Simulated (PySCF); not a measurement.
# N-Ethylacetamide (C₄H₉NO): NMR shifts at several levels of theory

How much do the NMR shifts of N-Ethylacetamide (C₄H₉NO) (`CCNC(C)=O`) depend on the level of theory, and what does each level cost?

Programs: PySCF 2.14.0, with density-fitted response routines of our own. Each step states its level of theory. These are calculated values for one molecule in the gas phase, unless marked as measured. Atoms count from 0, in the outputs and in this text.

**What was measured.**

From Pretsch, Buehlmann, Badertscher, Structure Determination of Organic Compounds, 4th ed. (2009), for a solution: 13C shift of C1 against TMS 34.4 ppm; 13C shift of C0 against TMS 14.6 ppm; 1H shift of H9, H10 against TMS 3.26 ppm; 1H shift of H6, H7, H8 against TMS 1.14 ppm.

How close the calculation comes is told below.

### 1 The starting structure

15 atoms, charge 0, multiplicity 1; geometry from: MMFF94s. The atoms were then displaced at random by about 0.03 Å, so the start is not that level's minimum.

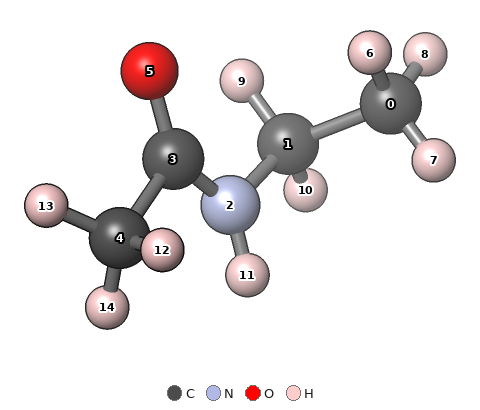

The starting geometry (carbon dark grey, nitrogen light blue, oxygen red, hydrogen pink), atoms numbered; sticks join atoms by distance.

### 2 Geometry optimisation at PBE0-D3(BJ)/def2-SVP

What the job is given:

```
{"job": {"xc": "PBE0", "basis": "def2-SVP", "d3": "d3bj", "grid": 1, "shake": 0.03, "kind": "geom"}, "charge": 0, "multiplicity": 1}
C      2.087100    -0.207270     0.739580
C      1.270960     0.402340    -0.488080
N     -0.109520    -0.136440    -0.607080
C     -1.015210     0.437500     0.074730
C     -2.422480    -0.314750    -0.168830
O     -1.039180     1.424020     0.810950
H      1.540760     0.127720     1.657800
H      2.139460    -1.206380     0.667580
H      3.035850     0.291010     0.827690
H      1.223020     1.500900    -0.396670
H      1.791490     0.137160    -1.373910
H     -0.176600    -0.953050    -1.125940
H     -2.571250    -1.096660     0.538760
H     -3.298290     0.401750     0.045970
H     -2.488880    -0.711290    -1.158520
```

Started as:

```console
$ OMP_NUM_THREADS=1 python probes_run.py task.json out
```

This one command runs all jobs of the session in turn.

The log of the run:

```text
step   0  E = -287.26770360  max force = 0.151532
step   1  E = -287.30309495  max force = 0.037311
step   2  E = -287.30691705  max force = 0.018066
step   3  E = -287.30630406  max force = 0.011395
step   4  E = -287.30797373  max force = 0.004831
step   5  E = -287.30800918  max force = 0.004357
step   6  E = -287.30816345  max force = 0.002138
step   7  E = -287.30818332  max force = 0.000280
step   8  E = -287.30820339  max force = 0.001566
step   9  E = -287.30821798  max force = 0.001955
step  10  E = -287.30822584  max force = 0.001194
step  11  E = -287.30823299  max force = 0.000423
optimisation converged
```

It took 38 s on 1 thread of AMD EPYC 9B45, shared host; peak memory 0.53 GiB.

Step by step: (the energy doesn't fall at every step)

```tsv
step	energy from step 0 (eV)	largest force component (eV/Å)
0	0.0000	7.7921
1	-0.9630	1.9186
2	-1.0671	0.9290
3	-1.0504	0.5860
4	-1.0958	0.2484
5	-1.0968	0.2240
6	-1.1010	0.1099
7	-1.1015	0.0144
8	-1.1021	0.0805
9	-1.1025	0.1005
10	-1.1027	0.0614
11	-1.1029	0.0218
```

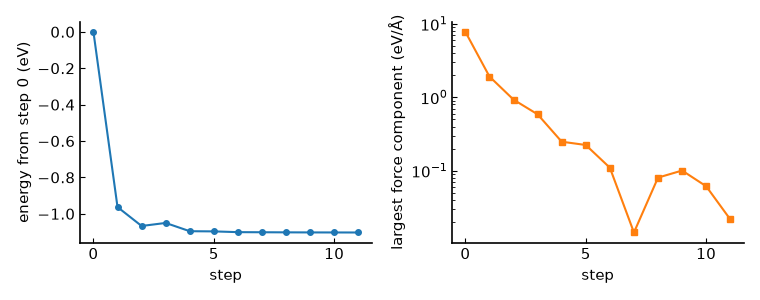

Energy and largest force along the relaxation.

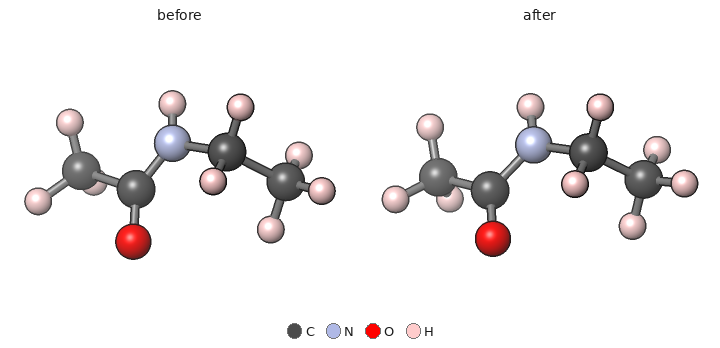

The geometry before (left) and after (right).

Close pairs (by a distance rule), those that changed most:

```tsv
bond	before (Å)	after (Å)	change (Å)
C3–C4	1.614	1.513	-0.101
C0–H7	1.003	1.102	+0.099
N2–C3	1.271	1.362	+0.091
C0–C1	1.595	1.521	-0.074
C4–H13	1.152	1.097	-0.055
C1–N2	1.487	1.444	-0.042
C1–H10	1.061	1.102	+0.041
N2–H11	0.970	1.011	+0.041
```

The final coordinates are the input of the step that follows.

```tsv
at the end point	value
point group (found at 0.08 Å tolerance)	C1
rotational constants (GHz, main isotopes)	7.319, 2.140, 1.912
dipole moment (D)	3.61
```

### 3 Shielding tensors: KT2/pcSseg-1

What the job is given:

```
{"job": {"kind": "nmr", "xc": "KT2", "basis": "pcSseg-1", "pop": false}, "charge": 0, "multiplicity": 1}
C      2.047858    -0.293133     0.701193
C      1.297956     0.345372    -0.457648
N     -0.062389    -0.121302    -0.589386
C     -1.098759     0.513126     0.025861
C     -2.445373    -0.159856    -0.122655
O     -0.950248     1.536355     0.665098
H      1.553668    -0.050650     1.653685
H      2.086707    -1.389660     0.601667
H      3.082698     0.079267     0.749411
H      1.239589     1.433438    -0.308672
H      1.824759     0.168169    -1.409363
H     -0.235189    -1.000981    -1.056134
H     -2.628402    -0.797399     0.756416
H     -3.222160     0.614787    -0.138746
H     -2.523491    -0.780974    -1.026697
```

With the program's defaults for keys left out, this is: GIAO KT2/pcSseg-1 NMR shielding, non-relativistic, gas phase.

The log of the run:

```text
coarse grid: 12072 points
cycle   1  E = -292.2770087480  dE =  6.515e-01  |g| = 9.878e-01  |ddm| = 3.284e+00
cycle   2  E = -290.1543113157  dE =  2.123e+00  |g| = 2.929e+00  |ddm| = 5.695e+00
cycle   3  E = -292.4061308673  dE = -2.252e+00  |g| = 5.376e-01  |ddm| = 5.496e+00
cycle   4  E = -292.4647508306  dE = -5.862e-02  |g| = 2.854e-01  |ddm| = 7.089e-01
cycle   5  E = -292.4810354703  dE = -1.628e-02  |g| = 8.055e-02  |ddm| = 2.148e-01
cycle   6  E = -292.4823410446  dE = -1.306e-03  |g| = 2.733e-02  |ddm| = 8.004e-02
cycle   7  E = -292.4825267892  dE = -1.857e-04  |g| = 4.827e-03  |ddm| = 2.727e-02
cycle   8  E = -292.4825314742  dE = -4.685e-06  |g| = 1.193e-03  |ddm| = 5.536e-03
final grid: 115384 points
cycle   9  E = -292.5104302691  dE = -2.235e-04  |g| = 1.471e-02  |ddm| = 4.432e-02
cycle  10  E = -292.5103594558  dE =  7.081e-05  |g| = 2.222e-02  |ddm| = 2.959e-02
cycle  11  E = -292.5104719010  dE = -1.124e-04  |g| = 7.675e-03  |ddm| = 2.098e-02
cycle  12  E = -292.5104834289  dE = -1.153e-05  |g| = 7.902e-04  |ddm| = 7.206e-03
cycle  13  E = -292.5104835691  dE = -1.402e-07  |g| = 2.052e-04  |ddm| = 9.149e-04
cycle  14  E = -292.5104835782  dE = -9.111e-09  |g| = 7.415e-05  |ddm| = 2.246e-04
cycle  15  E = -292.5104835796  dE = -1.373e-09  |g| = 1.862e-05  |ddm| = 7.579e-05
cycle  16  E = -292.5104835797  dE = -6.787e-11  |g| = 5.781e-06  |ddm| = 1.817e-05
converged SCF energy = -292.5104835797

GIAO shielding tensors (ppm)
atom      isotropic    diamagn.    paramagn.     s11        s22        s33       span
  0 C      165.363     248.221     -82.858    145.711    166.441    183.937     38.225
  1 C      146.816     246.576     -99.760    115.726    156.445    168.277     52.551
  2 N      126.526     330.768    -204.242     31.987    142.841    204.750    172.762
  3 C       26.916     248.739    -221.823    -55.199     45.279     90.669    145.868
  4 C      160.995     251.073     -90.078    136.406    155.721    190.857     54.451
  5 O      -57.157     404.263    -461.419   -348.772   -165.391    342.693    691.465
  6 H       29.852      30.826      -0.973     25.889     29.172     34.495      8.606
  7 H       30.469      30.244       0.225     26.911     28.760     35.736      8.826
  8 H       30.312      27.929       2.384     26.237     27.392     37.308     11.071
  9 H       27.092      31.042      -3.950     22.964     27.285     31.025      8.061
 10 H       28.771      29.885      -1.114     22.776     28.650     34.887     12.111
 11 H       26.687      36.862     -10.175     21.016     29.361     29.683      8.667
 12 H       29.133      29.087       0.046     26.298     27.431     33.669      7.371
 13 H       29.477      27.404       2.072     26.047     27.753     34.631      8.584
 14 H       29.836      29.984      -0.148     25.705     29.609     34.195      8.490
```

Wall time 13 s (1 thread of AMD EPYC 9B45, shared host); peak memory 0.58 GiB.

The references, computed at this level on geometries of the same kind, shield at (ppm): 1H TMS 31.18, 13C TMS 183.2, 15N NH3 264.3, 17O H2O 330.7. Their shielding less the atom's gives the shift. The references are single molecules in the gas phase, so shifts against H2O, NH3, PH3, H3PO4 or CFCl3 are not on the usual liquid scales and can be off by tens of ppm. Atoms listed in one row are averaged.

```tsv
atoms	environment	σ (ppm)	δ (ppm)	measured
C3	amide carbonyl carbon	26.9	156.3	–
C1	sp3 CH2 bonded to N	146.8	36.4	34.4
C4	methyl carbon α to a carbonyl	161.0	22.2	–
C0	methyl carbon	165.4	17.9	14.6
H11	hydrogen on an amide-type nitrogen	26.69	4.49	–
H9, H10	hydrogen on an sp3 CH2 bonded to N	27.93	3.25	3.26
H12, H13, H14	hydrogen on a methyl carbon α to a carbonyl	29.48	1.70	–
H6, H7, H8	hydrogen on a methyl carbon	30.21	0.97	1.14
N2	amide-type nitrogen	126.5	137.8	–
O5	amide-type carbonyl oxygen	-57.2	387.8	–
```

Measured data from: solution, not stated per compound (mostly CDCl3 or CCl4); Pretsch, Buehlmann, Badertscher, Structure Determination of Organic Compounds, 4th ed. (2009), against TMS.

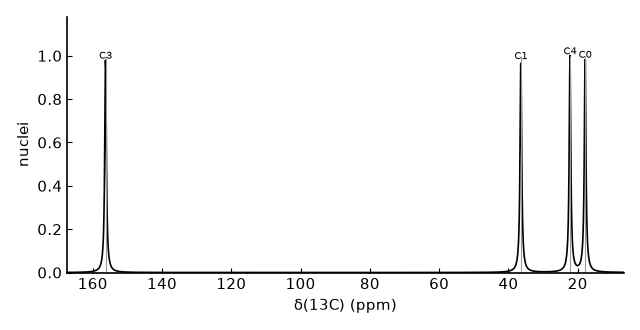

13C lines at the computed shifts, without couplings. Lines are broadened to a width of 0.55 ppm (Lorentzian).

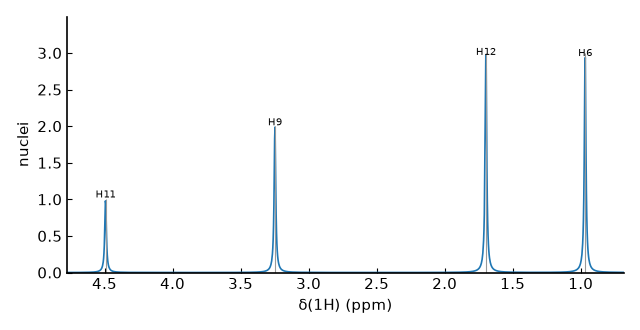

1H lines at the computed shifts, without couplings. Lines are broadened to a width of 0.01 ppm (Lorentzian).

### 4 Nuclear shieldings: KT3/pcSseg-1

Settings changed since step 3:

```diff
@@ -1,2 +1,2 @@
-{"job": {"kind": "nmr", "xc": "KT2", "basis": "pcSseg-1", "pop": false}, "charge": 0, "multiplicity": 1}
+{"job": {"kind": "nmr", "xc": "KT3", "basis": "pcSseg-1", "pop": false}, "charge": 0, "multiplicity": 1}
 C      2.047858    -0.293133     0.701193
```

Method: GIAO KT3/pcSseg-1 NMR shielding, non-relativistic, gas phase.

The log of the run:

```text
coarse grid: 12072 points
cycle   1  E = -291.9245044473  dE =  6.287e-01  |g| = 9.930e-01  |ddm| = 3.294e+00
cycle   2  E = -289.3320521285  dE =  2.592e+00  |g| = 3.024e+00  |ddm| = 6.556e+00
cycle   3  E = -292.0269995607  dE = -2.695e+00  |g| = 6.346e-01  |ddm| = 6.449e+00
cycle   4  E = -292.1184112240  dE = -9.141e-02  |g| = 2.656e-01  |ddm| = 7.588e-01
cycle   5  E = -292.1314023128  dE = -1.299e-02  |g| = 1.027e-01  |ddm| = 2.329e-01
cycle   6  E = -292.1335696284  dE = -2.167e-03  |g| = 2.971e-02  |ddm| = 9.911e-02
cycle   7  E = -292.1337862506  dE = -2.166e-04  |g| = 5.430e-03  |ddm| = 2.916e-02
cycle   8  E = -292.1337922374  dE = -5.987e-06  |g| = 1.460e-03  |ddm| = 6.073e-03
final grid: 115384 points
cycle   9  E = -292.1569919850  dE = -2.091e-04  |g| = 1.244e-02  |ddm| = 4.527e-02
cycle  10  E = -292.1568855726  dE =  1.064e-04  |g| = 2.624e-02  |ddm| = 3.340e-02
cycle  11  E = -292.1570122270  dE = -1.267e-04  |g| = 5.955e-03  |ddm| = 2.616e-02
cycle  12  E = -292.1570199933  dE = -7.766e-06  |g| = 8.432e-04  |ddm| = 4.975e-03
cycle  13  E = -292.1570201259  dE = -1.326e-07  |g| = 3.484e-04  |ddm| = 8.621e-04
cycle  14  E = -292.1570201538  dE = -2.794e-08  |g| = 7.053e-05  |ddm| = 3.558e-04
cycle  15  E = -292.1570201552  dE = -1.380e-09  |g| = 1.210e-05  |ddm| = 9.344e-05
cycle  16  E = -292.1570201553  dE = -3.206e-11  |g| = 3.987e-06  |ddm| = 1.314e-05
converged SCF energy = -292.1570201553

GIAO shielding tensors (ppm)
atom      isotropic    diamagn.    paramagn.     s11        s22        s33       span
  0 C      164.141     247.314     -83.173    145.633    164.449    182.341     36.708
  1 C      145.493     245.698    -100.206    115.252    154.642    166.584     51.331
  2 N      127.360     330.325    -202.965     34.435    144.098    203.548    169.113
  3 C       28.024     248.781    -220.757    -54.493     47.143     91.422    145.915
  4 C      160.068     249.825     -89.757    136.317    155.082    188.806     52.489
  5 O      -55.865     404.083    -459.948   -345.844   -165.553    343.802    689.646
  6 H       29.977      31.013      -1.036     26.106     29.327     34.498      8.392
  7 H       30.590      30.359       0.230     27.115     28.925     35.730      8.616
  8 H       30.433      27.979       2.454     26.474     27.601     37.224     10.750
  9 H       27.249      31.095      -3.846     23.176     27.456     31.113      7.937
 10 H       28.911      29.937      -1.025     23.025     28.793     34.916     11.891
 11 H       26.791      37.085     -10.295     21.175     29.419     29.777      8.602
 12 H       29.297      29.148       0.148     26.546     27.643     33.700      7.154
 13 H       29.630      27.417       2.212     26.292     27.976     34.621      8.329
 14 H       29.955      30.026      -0.071     25.906     29.771     34.188      8.283
```

Run time: 13 s. Hardware: 1 thread of AMD EPYC 9B45, shared host; peak memory 0.58 GiB.

In short: δ C3 154.3, C1 36.8, C4 22.2, C0 18.2, H11 4.53, H9 3.24 ppm (means over like atoms).

### 5 NMR shieldings: B97-D/pcSseg-1

Settings changed since step 4:

```diff
@@ -1,2 +1,2 @@
-{"job": {"kind": "nmr", "xc": "KT3", "basis": "pcSseg-1", "pop": false}, "charge": 0, "multiplicity": 1}
+{"job": {"kind": "nmr", "xc": "B97-D", "basis": "pcSseg-1", "pop": false}, "charge": 0, "multiplicity": 1}
 C      2.047858    -0.293133     0.701193
```

Method: GIAO B97-D/pcSseg-1 NMR shielding, non-relativistic, gas phase.

The log of the run:

```text
coarse grid: 12072 points
cycle   1  E = -287.3575627623  dE =  5.969e-01  |g| = 9.910e-01  |ddm| = 3.308e+00
cycle   2  E = -285.0983557910  dE =  2.259e+00  |g| = 3.002e+00  |ddm| = 5.854e+00
cycle   3  E = -287.4751999644  dE = -2.377e+00  |g| = 5.796e-01  |ddm| = 5.696e+00
cycle   4  E = -287.5443172171  dE = -6.912e-02  |g| = 2.902e-01  |ddm| = 7.202e-01
cycle   5  E = -287.5604494044  dE = -1.613e-02  |g| = 9.015e-02  |ddm| = 2.163e-01
cycle   6  E = -287.5620493887  dE = -1.600e-03  |g| = 2.982e-02  |ddm| = 8.451e-02
cycle   7  E = -287.5622654841  dE = -2.161e-04  |g| = 5.399e-03  |ddm| = 2.818e-02
cycle   8  E = -287.5622711766  dE = -5.693e-06  |g| = 1.353e-03  |ddm| = 5.594e-03
final grid: 115384 points
cycle   9  E = -287.6096959294  dE = -8.914e-05  |g| = 1.177e-02  |ddm| = 3.341e-02
cycle  10  E = -287.6095823061  dE =  1.136e-04  |g| = 2.577e-02  |ddm| = 2.731e-02
cycle  11  E = -287.6097198322  dE = -1.375e-04  |g| = 6.310e-03  |ddm| = 2.222e-02
cycle  12  E = -287.6097279641  dE = -8.132e-06  |g| = 3.968e-04  |ddm| = 5.888e-03
cycle  13  E = -287.6097279925  dE = -2.833e-08  |g| = 2.136e-04  |ddm| = 4.622e-04
cycle  14  E = -287.6097280026  dE = -1.017e-08  |g| = 4.851e-05  |ddm| = 1.791e-04
cycle  15  E = -287.6097280031  dE = -4.782e-10  |g| = 1.616e-05  |ddm| = 4.409e-05
converged SCF energy = -287.6097280031

GIAO shielding tensors (ppm)
atom      isotropic    diamagn.    paramagn.     s11        s22        s33       span
  0 C      161.037     246.946     -85.909    142.401    161.643    179.067     36.666
  1 C      142.511     245.227    -102.716    112.317    151.536    163.681     51.365
  2 N      121.441     330.130    -208.690     23.927    139.420    200.975    177.049
  3 C       19.180     248.508    -229.328    -65.969     35.632     87.876    153.845
  4 C      155.957     249.622     -93.665    131.360    150.920    185.590     54.230
  5 O      -67.643     403.891    -471.534   -372.368   -176.698    346.137    718.505
  6 H       30.040      30.974      -0.934     26.204     29.416     34.500      8.296
  7 H       30.649      30.345       0.305     27.178     29.020     35.750      8.572
  8 H       30.510      28.024       2.486     26.595     27.698     37.237     10.642
  9 H       27.333      31.032      -3.699     23.297     27.565     31.137      7.841
 10 H       29.007      29.871      -0.865     23.179     28.932     34.909     11.729
 11 H       26.833      36.907     -10.074     21.327     29.170     30.002      8.675
 12 H       29.340      29.203       0.137     26.668     27.711     33.641      6.973
 13 H       29.668      27.504       2.164     26.335     28.118     34.552      8.216
 14 H       30.012      30.077      -0.065     26.048     29.894     34.093      8.045
```

It took 12 s on 1 thread of AMD EPYC 9B45, shared host; peak memory 0.58 GiB.

Key values: δ C3 160.0, C1 36.7, C4 23.2, C0 18.1, H11 4.58, H9 3.24 ppm (means over like atoms).

### 6 Shielding tensors: B3LYP/pcSseg-1

Settings changed since step 5:

```diff
@@ -1,2 +1,2 @@
-{"job": {"kind": "nmr", "xc": "B97-D", "basis": "pcSseg-1", "pop": false}, "charge": 0, "multiplicity": 1}
+{"job": {"kind": "nmr", "xc": "B3LYP", "basis": "pcSseg-1", "pop": false}, "charge": 0, "multiplicity": 1}
 C      2.047858    -0.293133     0.701193
```

Method: GIAO B3LYP/pcSseg-1 NMR shielding, non-relativistic, gas phase.

The log of the run:

```text
coarse grid: 12072 points
cycle   1  E = -287.5938825932  dE =  7.008e-01  |g| = 9.186e-01  |ddm| = 3.257e+00
cycle   2  E = -286.9239844650  dE =  6.699e-01  |g| = 2.019e+00  |ddm| = 2.970e+00
cycle   3  E = -287.7468275608  dE = -8.228e-01  |g| = 2.732e-01  |ddm| = 2.452e+00
cycle   4  E = -287.7618650218  dE = -1.504e-02  |g| = 1.044e-01  |ddm| = 2.698e-01
cycle   5  E = -287.7639714768  dE = -2.106e-03  |g| = 3.019e-02  |ddm| = 7.534e-02
cycle   6  E = -287.7641596448  dE = -1.882e-04  |g| = 7.513e-03  |ddm| = 2.322e-02
cycle   7  E = -287.7641715977  dE = -1.195e-05  |g| = 1.371e-03  |ddm| = 5.938e-03
cycle   8  E = -287.7641719615  dE = -3.638e-07  |g| = 4.632e-04  |ddm| = 1.692e-03
final grid: 115384 points
cycle   9  E = -287.8202385890  dE = -3.178e-05  |g| = 6.404e-03  |ddm| = 2.065e-02
cycle  10  E = -287.8202247666  dE =  1.382e-05  |g| = 1.039e-02  |ddm| = 1.163e-02
cycle  11  E = -287.8202471234  dE = -2.236e-05  |g| = 2.385e-03  |ddm| = 8.426e-03
cycle  12  E = -287.8202482141  dE = -1.091e-06  |g| = 1.385e-04  |ddm| = 1.875e-03
cycle  13  E = -287.8202482170  dE = -2.853e-09  |g| = 9.427e-05  |ddm| = 1.900e-04
cycle  14  E = -287.8202482189  dE = -1.920e-09  |g| = 2.197e-05  |ddm| = 7.694e-05
cycle  15  E = -287.8202482190  dE = -8.947e-11  |g| = 7.332e-06  |ddm| = 1.916e-05
converged SCF energy = -287.8202482190

GIAO shielding tensors (ppm)
atom      isotropic    diamagn.    paramagn.     s11        s22        s33       span
  0 C      161.132     246.332     -85.200    141.375    162.371    179.650     38.276
  1 C      143.117     244.208    -101.091    113.386    151.602    164.363     50.977
  2 N      120.697     330.385    -209.688     17.589    139.916    204.587    186.998
  3 C       10.115     247.359    -237.243    -81.554     22.897     89.004    170.558
  4 C      155.369     249.059     -93.690    129.682    149.984    186.441     56.758
  5 O      -88.503     404.244    -492.747   -411.249   -204.889    350.629    761.877
  6 H       29.992      30.743      -0.751     26.057     29.357     34.561      8.504
  7 H       30.612      30.200       0.412     27.019     28.956     35.862      8.843
  8 H       30.517      28.013       2.503     26.505     27.614     37.430     10.925
  9 H       27.367      30.852      -3.486     23.279     27.536     31.285      8.005
 10 H       29.021      29.834      -0.814     23.146     28.859     35.057     11.911
 11 H       26.909      36.827      -9.919     21.335     29.302     30.089      8.754
 12 H       29.309      29.001       0.308     26.631     27.555     33.741      7.111
 13 H       29.585      27.379       2.205     26.099     28.012     34.643      8.544
 14 H       30.036      29.948       0.088     26.060     29.912     34.136      8.076
```

It took 7.4 s on 1 thread of AMD EPYC 9B45, shared host; peak memory 0.73 GiB.

Key values: δ C3 169.1, C1 36.1, C4 23.9, C0 18.1, H11 4.47, H9 3.19 ppm (means over like atoms).

### 7 NMR shieldings: PBE0/pcSseg-1

Settings changed since step 6:

```diff
@@ -1,2 +1,2 @@
-{"job": {"kind": "nmr", "xc": "B3LYP", "basis": "pcSseg-1", "pop": false}, "charge": 0, "multiplicity": 1}
+{"job": {"kind": "nmr", "xc": "PBE0", "basis": "pcSseg-1", "pop": false}, "charge": 0, "multiplicity": 1}
 C      2.047858    -0.293133     0.701193
```

With the program's defaults for keys left out, this is: GIAO PBE0/pcSseg-1 NMR shielding, non-relativistic, gas phase.

The log of the run:

```text
coarse grid: 12072 points
cycle   1  E = -287.2843236923  dE =  7.211e-01  |g| = 8.479e-01  |ddm| = 3.236e+00
cycle   2  E = -286.8040137215  dE =  4.803e-01  |g| = 1.767e+00  |ddm| = 2.472e+00
cycle   3  E = -287.4223489804  dE = -6.183e-01  |g| = 2.042e-01  |ddm| = 1.931e+00
cycle   4  E = -287.4308038547  dE = -8.455e-03  |g| = 7.567e-02  |ddm| = 1.951e-01
cycle   5  E = -287.4319274963  dE = -1.124e-03  |g| = 2.077e-02  |ddm| = 5.523e-02
cycle   6  E = -287.4320168948  dE = -8.940e-05  |g| = 5.258e-03  |ddm| = 1.619e-02
cycle   7  E = -287.4320226004  dE = -5.706e-06  |g| = 1.010e-03  |ddm| = 4.094e-03
final grid: 115384 points
cycle   8  E = -287.4759652087  dE = -1.875e-05  |g| = 1.233e-02  |ddm| = 2.326e-02
cycle   9  E = -287.4758921420  dE =  7.307e-05  |g| = 2.311e-02  |ddm| = 2.463e-02
cycle  10  E = -287.4759951987  dE = -1.031e-04  |g| = 2.476e-03  |ddm| = 1.760e-02
cycle  11  E = -287.4759965253  dE = -1.327e-06  |g| = 1.499e-04  |ddm| = 1.857e-03
cycle  12  E = -287.4759965296  dE = -4.304e-09  |g| = 8.263e-05  |ddm| = 2.255e-04
cycle  13  E = -287.4759965310  dE = -1.472e-09  |g| = 1.828e-05  |ddm| = 8.080e-05
cycle  14  E = -287.4759965311  dE = -7.321e-11  |g| = 4.436e-06  |ddm| = 1.942e-05
converged SCF energy = -287.4759965311

GIAO shielding tensors (ppm)
atom      isotropic    diamagn.    paramagn.     s11        s22        s33       span
  0 C      166.902     247.373     -80.471    147.634    168.270    184.802     37.169
  1 C      149.434     244.639     -95.205    119.826    157.857    170.619     50.794
  2 N      126.919     330.979    -204.060     23.997    146.430    210.330    186.333
  3 C       16.139     247.419    -231.281    -74.623     28.369     94.671    169.294
  4 C      160.716     249.748     -89.032    136.180    154.834    191.132     54.952
  5 O      -83.691     403.163    -486.854   -406.377   -199.705    355.010    761.387
  6 H       29.893      30.431      -0.538     25.772     29.189     34.719      8.947
  7 H       30.503      30.003       0.500     26.716     28.759     36.034      9.318
  8 H       30.432      28.077       2.355     26.238     27.380     37.676     11.438
  9 H       27.280      30.717      -3.438     23.069     27.334     31.436      8.367
 10 H       28.916      29.845      -0.929     22.910     28.620     35.217     12.306
 11 H       26.778      36.715      -9.937     21.088     29.360     29.885      8.797
 12 H       29.192      28.698       0.494     26.359     27.319     33.899      7.541
 13 H       29.441      27.325       2.116     25.784     27.749     34.790      9.005
 14 H       29.920      29.675       0.245     25.827     29.708     34.225      8.398
```

It took 7.3 s on 1 thread of AMD EPYC 9B45, shared host; peak memory 0.73 GiB.

This run: δ C3 168.3, C1 35.0, C4 23.7, C0 17.5, H11 4.49, H9 3.17 ppm (means over like atoms).

(Continued in part 2 of 2.)
